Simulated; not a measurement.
# Sr2MgMoO6 (I4/m): Ga_Mg, q = +1

One charge state (+1) of a substitutional impurity in Sr2MgMoO6 (I4/m), run in a cell of 40 host atoms with 1 Mg taken out and 1 Ga put in.

Calculated with an electronic-structure code; plane-wave PAW DFT, LDA; relaxation and single points of a defect supercell at fixed charge in a uniform background.

## 1. Set-up

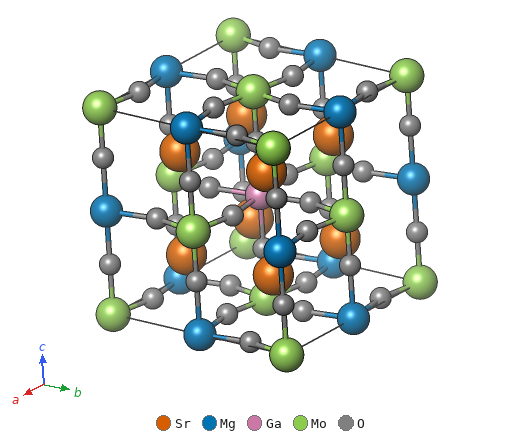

Start, viewed slightly off an axis; strontium orange, magnesium blue, gallium pink, molybdenum green, oxygen grey. Some periodic images of atoms are drawn too.

The cell holds 40 atoms: 8 Sr, 3 Mg, 1 Ga, 4 Mo and 24 O. Its edges and angles: a = 7.732 Å, b = 7.732 Å, c = 7.870 Å, α = 90.0°, β = 90.0°, γ = 90.0°. It derives from Sr2MgMoO6 (space group I4/m). Nearest the centre at fractional (0.500, 0.500, 0.500): Ga12 at 0.00 Å, O34 at 2.02 Å, O39 at 2.02 Å, O29 at 2.02 Å, O28 at 2.02 Å, O24 at 2.03 Å, O20 at 2.03 Å, Sr1 at 3.37 Å. The cell carries charge +1.

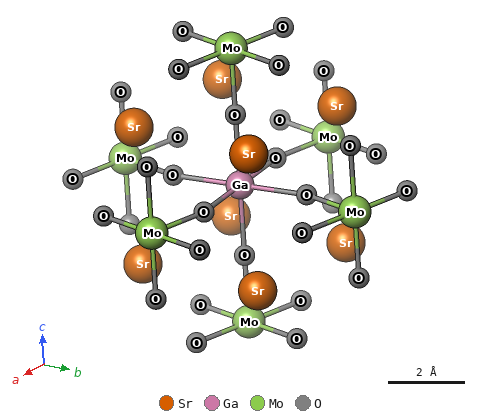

The atoms within 5 Å of the centre.

Known beforehand: the electronic dielectric constant, (4.87, 4.87, 4.93), and the static one, (22.91, 22.91, 19.23), computed on the host (DFPT, PBEsol, on the LDA cell), and a cell off the functional's own equilibrium shifts the ionic part.

The cell's shortest repeat is 7.7 Å.

## 2. Geometry, LDA

Random displacements of about 0.05 Å break the site symmetry at the start, so that the relaxation can reach a distorted minimum if there is one. Forces are taken at the zone centre alone. The cell holds 1 electron fewer than the neutral one, with a uniform background that keeps it neutral on the whole.

Contents of qp1.relax/input.yaml:

```yaml
crystal:
  lattice:
    - [5.46765979, 5.46765979, 0.0]
    - [-5.46765979, 5.46765979, 0.0]
    - [0.0, 0.0, 7.87005117]
  atoms:
    - { symbol: Sr, position: [0.25, 0.25, 0.25] }
    - { symbol: Sr, position: [0.25, 0.75, 0.75] }
    - { symbol: Sr, position: [0.75, 0.25, 0.75] }
    - { symbol: Sr, position: [0.75, 0.75, 0.25] }
    - { symbol: Sr, position: [0.25, 0.25, 0.75] }
    - { symbol: Sr, position: [0.25, 0.75, 0.25] }
    - { symbol: Sr, position: [0.75, 0.25, 0.25] }
    - { symbol: Sr, position: [0.75, 0.75, 0.75] }
    - { symbol: Mg, position: [0.0, 0.0, 0.5] }
    - { symbol: Mg, position: [0.0, 0.5, 0.0] }
    - { symbol: Mg, position: [0.5, 0.0, 0.0] }
    - { symbol: Ga, position: [0.5, 0.5, 0.5] }
    - { symbol: Mo, position: [0.0, 0.0, 0.0] }
    - { symbol: Mo, position: [0.0, 0.5, 0.5] }
    - { symbol: Mo, position: [0.5, 0.0, 0.5] }
    - { symbol: Mo, position: [0.5, 0.5, 0.0] }
    - { symbol: O, position: [0.0, 0.0, 0.75788614] }
    - { symbol: O, position: [0.0, 0.5, 0.25788614] }
    - { symbol: O, position: [0.5, 0.0, 0.25788614] }
    - { symbol: O, position: [0.5, 0.5, 0.75788614] }
    - { symbol: O, position: [0.0, 0.0, 0.24211386] }
    - { symbol: O, position: [0.0, 0.5, 0.74211386] }
    - { symbol: O, position: [0.5, 0.0, 0.74211386] }
    - { symbol: O, position: [0.5, 0.5, 0.24211386] }
    - { symbol: O, position: [0.25818293, 0.04199484, 0.5] }
    - { symbol: O, position: [0.25818293, 0.54199484, 0.0] }
    - { symbol: O, position: [0.75818293, 0.04199484, 0.0] }
    - { symbol: O, position: [0.75818293, 0.54199484, 0.5] }
    - { symbol: O, position: [0.24181707, 0.45800516, 0.5] }
    - { symbol: O, position: [0.24181707, 0.95800516, 0.0] }
    - { symbol: O, position: [0.74181707, 0.45800516, 0.0] }
    - { symbol: O, position: [0.74181707, 0.95800516, 0.5] }
    - { symbol: O, position: [0.45800516, 0.25818293, 0.0] }
    - { symbol: O, position: [0.45800516, 0.75818293, 0.5] }
    - { symbol: O, position: [0.95800516, 0.25818293, 0.5] }
    - { symbol: O, position: [0.95800516, 0.75818293, 0.0] }
    - { symbol: O, position: [0.04199484, 0.24181707, 0.0] }
    - { symbol: O, position: [0.04199484, 0.74181707, 0.5] }
    - { symbol: O, position: [0.54199484, 0.24181707, 0.5] }
    - { symbol: O, position: [0.54199484, 0.74181707, 0.0] }
  host:
    repeats: [1, 1, 1]
    atoms:
      - { symbol: Sr, position: [0.25, 0.25, 0.25] }
      - { symbol: Sr, position: [0.25, 0.75, 0.75] }
      # ... 38 more atoms of the perfect host
total_charge: 1
basis:
  ecutwfc: 420
  xc_grid: 2
hamiltonian:
  xc: lda
  pseudopotentials: { kind: paw, paw: { folder: soft_1 }, xc_functional: pbe }
kpoints:
  mp_grid: { grid: [1, 1, 1] }
scf:
  occupations: { method: fixed }
  max_iter: 80
output:
  forces: true
  charged_corrections:
    epsilon: [4.87, 4.87, 4.93]
    static_epsilon: [22.91, 22.91, 19.23]
    defect_position: [0.5, 0.5, 0.5]
relax:
  f_tol: 0.03
  max_steps: 80
  random_displacement: { amplitude: 0.05, seed: 2985 }
checkpoint:
  write: "../qp1.relax.run"
  compress: false
  write_wavefunctions: true
  write_every: 100000
```

Started as:

```bash
dft run input.yaml --threads 4 --pin off --max-ram 15073MiB --backend cpu --events-out ev --progress --plain --runs-dir out
```

Numbers of over 12 decimals in the logs are rounded to 6 here.

Output:

```text
[... repeated set-up lines and file paths are left out, and long positions are rounded to six places ...]
Engine: dft, aarch64-unknown-linux-gnu
Pseudopotentials: kind: paw
Pseudopotential: Sr, paw, valence charge 10, recommended cutoff 420 eV (normal), soft_1/Sr.paw
Pseudopotential: Mg, paw, valence charge 10, recommended cutoff 420 eV (normal), soft_1/Mg.paw
Pseudopotential: Ga, paw, valence charge 13, recommended cutoff 420 eV (normal), soft_1/Ga.paw
Pseudopotential: Mo, paw, valence charge 14, recommended cutoff 420 eV (normal), soft_1/Mo.paw
Pseudopotential: O, paw, valence charge 6, recommended cutoff 420 eV (normal), soft_1/O.paw
Functional definition: SPW92
  exchange = slater_x
  correlation = pw_c
Crystal: 40 atoms, lattice volume = 470.555 Å³
Basis set: ecut = 420 eV, 9167 PW (Γ), exchange–correlation on 108×108×108 points (8 copies of the dense FFT grid, shifted against one another)
Bands: 201, of which v1, the nominal top of the filled ones, is band 161 counted from 1 (160 counted from 0)
Symmetry: 1 space group operations
k-points: 1
Non-local potential: Sr, projectors of the file, l = 0: 3, l = 1: 2, l = 2: 2
Non-local potential: Mg, projectors of the file, l = 0: 3, l = 1: 2, l = 2: 1
Non-local potential: Ga, projectors of the file, l = 0: 2, l = 1: 2, l = 2: 3, l = 3: 1
Non-local potential: Mo, projectors of the file, l = 0: 3, l = 1: 2, l = 2: 2, l = 3: 1
Non-local potential: O, projectors of the file, l = 0: 2, l = 1: 2, l = 2: 1
PAW form: soft (Blöchl's): semilocal exchange-correlation on the pseudo side does not see the compensation charge
PAW frozen core: Sr, regenerated for the run's functional, and the local potential with it (the file was generated under x = pbe(κ = 0.804, μ = 0.219515), c = pbe(β = 0.066725))
PAW frozen core: Mg, regenerated for the run's functional, and the local potential with it (the file was generated under x = pbe(κ = 0.804, μ = 0.219515), c = pbe(β = 0.066725))
PAW frozen core: Ga, regenerated for the run's functional, and the local potential with it (the file was generated under x = pbe(κ = 0.804, μ = 0.219515), c = pbe(β = 0.066725))
PAW frozen core: Mo, regenerated for the run's functional, and the local potential with it (the file was generated under x = pbe(κ = 0.804, μ = 0.219515), c = pbe(β = 0.066725))
PAW frozen core: O, regenerated for the run's functional, and the local potential with it (the file was generated under x = pbe(κ = 0.804, μ = 0.219515), c = pbe(β = 0.066725))
PAW one-centre angular grid: Sr, 110 points (default); XC on 64 Gauss nodes
PAW one-centre angular grid: Mg, 110 points (default); XC on 64 Gauss nodes
PAW one-centre angular grid: Ga, 590 points (default); XC on 64 Gauss nodes
PAW one-centre angular grid: Mo, 590 points (default); XC on 64 Gauss nodes
PAW one-centre angular grid: O, 110 points (default); XC on 64 Gauss nodes
Initial density: superposition of atomic densities (chi_scale 0.1, normalization cell, long waves kept (reshape's long-wave potential 0.05 eV rms))
Initial wavefunctions: pseudopotential atomic-orbital guess
Functional: x = slater, c = lda
SCF iter   1: F=—  HF=-69751.678961 eV  |F-HF|=—  |Δ(HF+E_count)|=         —  Δρ=1.07e-1  dr2=1.05e2  ethr=3.10e-3  ⟨swp⟩=6.0  Hψ=770  notcnv=0  defer=33
preconditioner: auto → Resta (q_TF=auto, 2.561 Å⁻¹)  ε∞=4.2  [insulator: Δε(μ)=4.260 eV  Ē_g=15.015 eV  n_scr=130 (ndim 8)  ℏωp=27.1 eV  f_vac=0.000  ε∞_Penn≈4.2]
SCF iter   2: F=—  HF=-69725.683864 eV  |F-HF|=—  |Δ(HF+E_count)|=    2.60e1  Δρ=4.72e-2  dr2=8.92e0  ethr=3.10e-3  ⟨swp⟩=4.0  Hψ=459  notcnv=0  defer=36
SCF iter   3: F=—  HF=-69723.181090 eV  |F-HF|=—  |Δ(HF+E_count)|=    2.50e0  Δρ=1.98e-2  dr2=1.99e0  ethr=2.77e-3  ⟨swp⟩=2.0  Hψ=291  notcnv=0  defer=38
SCF iter   4: F=—  HF=-69722.716932 eV  |F-HF|=—  |Δ(HF+E_count)|=   4.64e-1  Δρ=8.72e-3  dr2=3.85e-1  ethr=6.18e-4  ⟨swp⟩=3.0  Hψ=273  notcnv=0  defer=38
SCF iter   5: F=—  HF=-69722.667940 eV  |F-HF|=—  |Δ(HF+E_count)|=   4.90e-2  Δρ=5.16e-3  dr2=1.37e-1  ethr=1.20e-4  ⟨swp⟩=3.0  Hψ=366  notcnv=0  defer=38
SCF iter   6: F=—  HF=-69722.646439 eV  |F-HF|=—  |Δ(HF+E_count)|=   2.15e-2  Δρ=1.66e-3  dr2=1.31e-2  ethr=4.25e-5  ⟨swp⟩=3.0  Hψ=242  notcnv=0  defer=38
SCF iter   7: F=—  HF=-69722.644996 eV  |F-HF|=—  |Δ(HF+E_count)|=   1.44e-3  Δρ=8.80e-4  dr2=6.34e-3  ethr=4.06e-6  ⟨swp⟩=2.0  Hψ=348  notcnv=0  defer=38
SCF iter   8: F=—  HF=-69722.644089 eV  |F-HF|=—  |Δ(HF+E_count)|=   9.07e-4  Δρ=3.59e-4  dr2=1.08e-3  ethr=1.97e-6  ⟨swp⟩=2.0  Hψ=239  notcnv=0  defer=38
SCF iter   9: F=—  HF=-69722.643926 eV  |F-HF|=—  |Δ(HF+E_count)|=   1.62e-4  Δρ=1.10e-4  dr2=7.67e-5  ethr=3.34e-7  ⟨swp⟩=2.0  Hψ=237  notcnv=0  defer=38
SCF iter  10: F=-69722.643912 eV  HF=-69722.643917 eV  |F-HF|=5.10e-6  |Δ(HF+E_count)|=   9.49e-6  Δρ=3.16e-5  dr2=5.68e-6  ethr=6.99e-9  ⟨swp⟩=4.0  Hψ=657  notcnv=0
SCF 1 converged in 10 iterations: F = -69722.643912 eV  dr2 = 5.68e-6
  greatest PAW one-centre occupation: 1.000 electrons in one spin orbital (limit 2), on the Mg atom at site 10 (counted from 0), in its partial waves of l = 1
relax step   1: F+E_penalty+E_count = -69722.64391180 eV  Δ(F+E_penalty+E_count) = +0.000e0 eV  max|allowed force component| = 2.677e0 eV/Å  Δτ_max = 0.0000 Å  (10 SCF iters, dr2 threshold 2.25e-5 eV, accepted)
[... the SCF cycles and remarks between the steps are left out from here to the last step ...]
relax step   2: F+E_penalty+E_count = -69723.28808118 eV  Δ(F+E_penalty+E_count) = -6.442e-1 eV  max|allowed force component| = 1.267e0 eV/Å  Δτ_max = 0.1950 Å  (7 SCF iters, dr2 threshold 1.00e-4 eV, accepted)
relax step   3: F+E_penalty+E_count = -69723.48786749 eV  Δ(F+E_penalty+E_count) = -1.998e-1 eV  max|allowed force component| = 4.088e-1 eV/Å  Δτ_max = 0.2000 Å  (7 SCF iters, dr2 threshold 1.00e-4 eV, accepted)
relax step   4: F+E_penalty+E_count = -69723.66579921 eV  Δ(F+E_penalty+E_count) = -1.779e-1 eV  max|allowed force component| = 7.771e-2 eV/Å  Δτ_max = 0.1402 Å  (7 SCF iters, dr2 threshold 1.74e-5 eV, accepted)
SCF iter   1: F=—  HF=-69723.669468 eV  |F-HF|=—  |Δ(HF+E_count)|=         —  Δρ=9.76e-4  dr2=5.78e-3  ethr=9.57e-6  ⟨swp⟩=5.0  Hψ=398  notcnv=0  defer=38
SCF iter   2: F=—  HF=-69723.668505 eV  |F-HF|=—  |Δ(HF+E_count)|=   9.62e-4  Δρ=5.71e-4  dr2=1.21e-3  ethr=1.80e-6  ⟨swp⟩=2.0  Hψ=264  notcnv=0  defer=38
SCF iter   3: F=—  HF=-69723.668267 eV  |F-HF|=—  |Δ(HF+E_count)|=   2.39e-4  Δρ=2.56e-4  dr2=4.34e-4  ethr=3.75e-7  ⟨swp⟩=2.0  Hψ=292  notcnv=0  defer=37
SCF iter   4: F=—  HF=-69723.668194 eV  |F-HF|=—  |Δ(HF+E_count)|=   7.25e-5  Δρ=6.13e-5  dr2=1.49e-5  ethr=1.35e-7  ⟨swp⟩=2.0  Hψ=268  notcnv=0  defer=34
SCF iter   5: F=—  HF=-69723.667579 eV  |F-HF|=—  |Δ(HF+E_count)|=   6.15e-4  Δρ=5.12e-5  dr2=1.19e-5  ethr=4.61e-9  ⟨swp⟩=2.0  Hψ=292  notcnv=0  defer=34
SCF iter   6: F=—  HF=-69723.667577 eV  |F-HF|=—  |Δ(HF+E_count)|=   2.13e-6  Δρ=9.13e-6  dr2=3.43e-7  ethr=3.69e-9  ⟨swp⟩=2.0  Hψ=292  notcnv=0  defer=34
SCF iter   7: F=-69723.667577 eV  HF=-69723.667577 eV  |F-HF|=1.68e-8  |Δ(HF+E_count)|=   2.58e-8  Δρ=3.19e-6  dr2=4.37e-8  ethr=3.11e-11  ⟨swp⟩=4.0  Hψ=660  notcnv=0
SCF 5 converged in 7 iterations: F = -69723.667577 eV  dr2 = 4.37e-8
relax step   5: F+E_penalty+E_count = -69723.66757726 eV  Δ(F+E_penalty+E_count) = -1.778e-3 eV  max|allowed force component| = 4.568e-3 eV/Å  Δτ_max = 0.0123 Å  (7 SCF iters, accepted)
NSCF: frozen V_eff on 1 k-points
the band table was solved once a step of the walk had ended and its energy, with any forces and stress, was formed, with the checks that follow a solve (976 applications of the Hamiltonian). They found nothing against the state; [...]
SCF converged after 7 iterations
Free energy (F): -69723.667577 eV
Harris-Foulkes:  -69723.667577 eV  (|F-HF|=1.68e-8)
Internal energy: -69723.667577 eV  (E = F + TS)
E sigma→0 (E₀):  -69723.667577 eV
Fermi energy:    9.523800 eV
--- Per-component energies (eV) ---
  E_band       = -1840.737950
  E_kinetic    = 7928.641410
  E_local      = -22440.753041  (includes V_loc(G=0)·N_el)
  E_nonlocal   = 4286.710710
  E_hartree    = 7738.369021
  E_xc         = -3935.171252
  E_vxc        = -4472.436965  (∫ρ·V_xc dr)
  E_paw        = -39534.910666  (= ΣΔE_a)
  E_vpaw       = -2619.657820  (= ΣTr[D̂ρ^β])
  E_aug_tail   = 0.018889  (compensation charges beyond the density's cutoff)
  E_ewald      = -23775.323024
  E_core_change = 8.750376  (= ΣΔE_core)
  E_smearing   = -0.000000  (= −TS)
  E_closure    = -0.000000  (closes the sum)
  E_deformation_potential = 20.220612  (in the stress; not in F)
  Σ components = -69723.667577   (vs F -69723.667577, Δ=0.00e0)
--- Forces (eV/Å), atoms counted from 1 ---
  atom   1  Sr     0.00050816    -0.00073139    -0.00212930
  atom   2  Sr    -0.00034403    -0.00183687     0.00201834
  atom   3  Sr    -0.00023573     0.00055260     0.00281514
  atom   4  Sr    -0.00082951    -0.00005935    -0.00222154
  atom   5  Sr     0.00134342    -0.00015674     0.00182636
  atom   6  Sr     0.00055022    -0.00069271    -0.00215950
  atom   7  Sr    -0.00076654    -0.00058709    -0.00313326
  atom   8  Sr    -0.00150302    -0.00026989     0.00321145
  atom   9  Mg    -0.00034523     0.00018737     0.00147986
  atom  10  Mg     0.00005485    -0.00089267    -0.00030774
  atom  11  Mg     0.00011336     0.00060163    -0.00073416
  atom  12  Ga     0.00076530    -0.00023899    -0.00067555
  atom  13  Mo     0.00172346    -0.00149656    -0.00068556
  atom  14  Mo    -0.00158192     0.00130511    -0.00251964
  atom  15  Mo     0.00208009     0.00240529    -0.00014800
  atom  16  Mo    -0.00081073     0.00023722     0.00044880
  atom  17  O      0.00022193    -0.00003468    -0.00175538
  atom  18  O      0.00063654    -0.00066591     0.00048186
  atom  19  O      0.00014469     0.00155519     0.00089109
  atom  20  O     -0.00122350    -0.00010754     0.00308799
  atom  21  O     -0.00067486    -0.00026527     0.00178616
  atom  22  O      0.00115862     0.00004364    -0.00090715
  atom  23  O     -0.00051922     0.00114609    -0.00027891
  atom  24  O     -0.00039115     0.00046078    -0.00193025
  atom  25  O      0.00116340    -0.00153235    -0.00050488
  atom  26  O      0.00043710    -0.00055360    -0.00106614
  atom  27  O     -0.00117946    -0.00010927    -0.00079224
  atom  28  O     -0.00439753    -0.00236193     0.00176311
  atom  29  O      0.00456630     0.00304718     0.00052783
  atom  30  O      0.00060182     0.00011990    -0.00007795
  atom  31  O      0.00169405     0.00234552    -0.00138176
  atom  32  O      0.00168575     0.00069717    -0.00015363
  atom  33  O      0.00201383    -0.00128451    -0.00016833
  atom  34  O      0.00060766    -0.00421892     0.00162445
  atom  35  O      0.00010624    -0.00072483    -0.00001405
  atom  36  O     -0.00064025    -0.00042149     0.00002255
  atom  37  O     -0.00081863     0.00114876    -0.00008498
  atom  38  O     -0.00105109    -0.00122033     0.00008800
  atom  39  O     -0.00437438     0.00396803     0.00174713
  atom  40  O     -0.00057472     0.00074171    -0.00001093
  max |Σ_I F_I| component: 1.00e-4 eV/Å
--- Charged-cell corrections in eV (Makov–Payne, q = +1.000 e, ε = [22.910, 22.910, 19.230]) ---
  F (periodic)     = -69723.667577  (uncorrected; the corrections below are reported, never added to it)
  E_corr1          = +0.121069  (monopole, q²α_M/2ε̄L, of the cell on which ε is isotropic)
  F Makov-Payne    = -69723.546508  (F + E_corr1; no measured alignment; for a localised charge, not one spread in a band: unchecked)
  no potential alignment in this run, which stands beside a crystal: run the host's input off dft write-host-input, and read the two finished runs by dft place-levels (neither reads a slab, a wire or a sheet, whose cell leaves a vacuum)
--- Band table (eV) ---
  k-point 0: bands = ["-61.6551", "-61.6317", "-61.6317", "-52.0514", [... 193 left out ...] "18.0592", "18.1260", "18.1788", "18.1795"]
--- Relaxed structure (5 steps of the walk, 5 accepted, 0 SCFs on fresh bases) ---
  F+E_penalty+E_count = -69723.66757726 eV   max|allowed force component| = 4.568e-3 eV/Å
  atoms:
    - { symbol: Sr, position: [0.248496, 0.248000, 0.249580] }
    - { symbol: Sr, position: [0.247957, 0.751855, 0.751998] }
    - { symbol: Sr, position: [0.752302, 0.248496, 0.752576] }
    - { symbol: Sr, position: [0.751756, 0.752430, 0.248726] }
    - { symbol: Sr, position: [0.248439, 0.248031, 0.752726] }
    - { symbol: Sr, position: [0.247912, 0.751876, 0.248813] }
    - { symbol: Sr, position: [0.752491, 0.248559, 0.249569] }
    - { symbol: Sr, position: [0.751837, 0.752453, 0.751795] }
    - { symbol: Mg, position: [0.000157, 0.000210, 0.500716] }
    - { symbol: Mg, position: [0.000121, 0.500232, 0.000749] }
    - { symbol: Mg, position: [0.500112, 0.000183, 0.000716] }
    - { symbol: Ga, position: [0.500156, 0.500179, 0.500710] }
    - { symbol: Mo, position: [0.000120, 0.000219, 0.000729] }
    - { symbol: Mo, position: [0.000163, 0.500227, 0.500753] }
    - { symbol: Mo, position: [0.500082, 0.000178, 0.500694] }
    - { symbol: Mo, position: [0.500150, 0.500167, 0.000723] }
    - { symbol: O, position: [-0.001083, 0.000440, 0.758548] }
    - { symbol: O, position: [0.001006, 0.500351, 0.260465] }
    - { symbol: O, position: [0.498743, -0.000135, 0.260415] }
    - { symbol: O, position: [0.501164, 0.499795, 0.752606] }
    - { symbol: O, position: [0.001356, -1.0594295487508214e-6, 0.242928] }
    - { symbol: O, position: [-0.000897, 0.500176, 0.741036] }
    - { symbol: O, position: [0.501338, 0.000289, 0.740983] }
    - { symbol: O, position: [0.499118, 0.500505, 0.248794] }
    - { symbol: O, position: [0.260286, 0.041464, 0.501931] }
    - { symbol: O, position: [0.260346, 0.545368, -0.000153] }
    - { symbol: O, position: [0.758629, 0.044565, 0.001915] }
    - { symbol: O, position: [0.751430, 0.543257, 0.499739] }
    - { symbol: O, position: [0.248848, 0.457182, 0.501663] }
    - { symbol: O, position: [0.241584, 0.955827, -0.000421] }
    - { symbol: O, position: [0.739877, 0.454962, 0.001701] }
    - { symbol: O, position: [0.739978, 0.959235, 0.499526] }
    - { symbol: O, position: [0.454893, 0.260409, 0.000854] }
    - { symbol: O, position: [0.457131, 0.751470, 0.500993] }
    - { symbol: O, position: [0.959114, 0.260380, 0.500604] }
    - { symbol: O, position: [0.955729, 0.758734, 0.000642] }
    - { symbol: O, position: [0.044476, 0.241696, 0.000849] }
    - { symbol: O, position: [0.041335, 0.740086, 0.500948] }
    - { symbol: O, position: [0.543217, 0.248900, 0.500321] }
    - { symbol: O, position: [0.545296, 0.739939, 0.000452] }
```

Run time: 11 s. Hardware: 4 threads of Arm Neoverse V2, shared host; peak memory 0.65 GiB; 38 s of CPU time.

[end of part 1 of 2]

[Logs are printed without paths, hosts, clocks, repeated set-up lines and the standing remarks that a program may print on its own settings, such as how far it seeks lower states.]

[Hosts, paths, dates, database ids (printed as entryN), source tags and the programs' standing remarks are cut or masked in the printed files.]

[A defect's name tells the site on which it was built; relaxed atoms can leave that site.]

[For some hosts the program warned that the k-mesh of the response run may be too coarse for force constants and the static dielectric constant; such warnings are not shown here.]
